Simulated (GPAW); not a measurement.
The O K edge of atom 3 in Bi2O3 (Pm), with 1 Bi at 2.18 Å, 2 Bi at 2.24 Å and 1 Bi at 2.76 Å (distorted tetrahedral, site symmetry m), was computed in 2 ways: full core hole (charged cell) and no core hole. Program and functional: GPAW, LDA, without spin-orbit coupling, Gaussian full width 0.9 eV up to 4 eV, rising linearly to 3.5 eV at 25 eV; cells of 5 and 20 atoms (the run without a hole in the smaller).

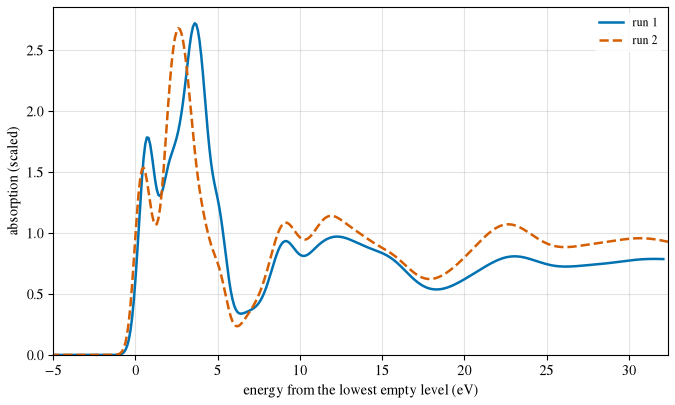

Each run is counted from its own lowest empty level or Fermi level and scaled to a mean of 1 over its first 20 eV.

Q: Which run is which?

Run 1: no core hole (area from −2 to 6 eV 10.0, main maxima 0.7 eV (1.78), 3.6 eV (2.72), 9.1 eV (0.93) and 12.3 eV (0.97)). Run 2: full core hole (charged cell) (area from −2 to 6 eV 8.8, main maxima 0.5 eV (1.54), 2.6 eV (2.68), 9.1 eV (1.08) and 11.9 eV (1.14)). With each curve scaled to its own mean, the area from −2 to 6 eV with the hole is 8.8 against 10.0, and the centre of weight from −1 to 20 eV moves by +0.5 eV (first and strongest maxima below 20 eV: 0.7 eV (1.78), 3.6 eV (2.72) and 12.3 eV (0.97) without the hole, 0.5 eV (1.54), 2.6 eV (2.68) and 11.9 eV (1.14) with it): the weight at the onset falls, probably as the absorber's own filled states drop away from the neighbours' empty ones and mix less with them.

Measured cost of the runs behind these results (GPAW, LDA, Bi2O3, cutoff 500 eV), all on 4 MPI ranks of Arm Neoverse V2, shared host:

| run | atoms | k-mesh | spectrum's k-mesh | empty bands | core hole | wall time |
| --- | --- | --- | --- | --- | --- | --- |
| SCF | 5 | 6×7×5 | – | – | – | 20 s |
| core-level spectrum | 5 | 6×7×5 | 5×6×4 | 54 | – | 43 s |
| core-level spectrum | 20 | 3×3×3 | 4×4×4 | 206 | FCH | 13 min |

[Hosts, paths, dates, database ids (printed as entryN), source tags and the programs' standing remarks are cut or masked in the printed files.]

[Lists of maxima count a maximum above −3 eV only where it reaches 4 % of the highest in the window and stands out from its surroundings by 2 % of it (1.5 % where it reaches 55 %); shoulders and weaker maxima are passed over, and of the rest the first, up to two pre-edge ones and the few strongest are named.]
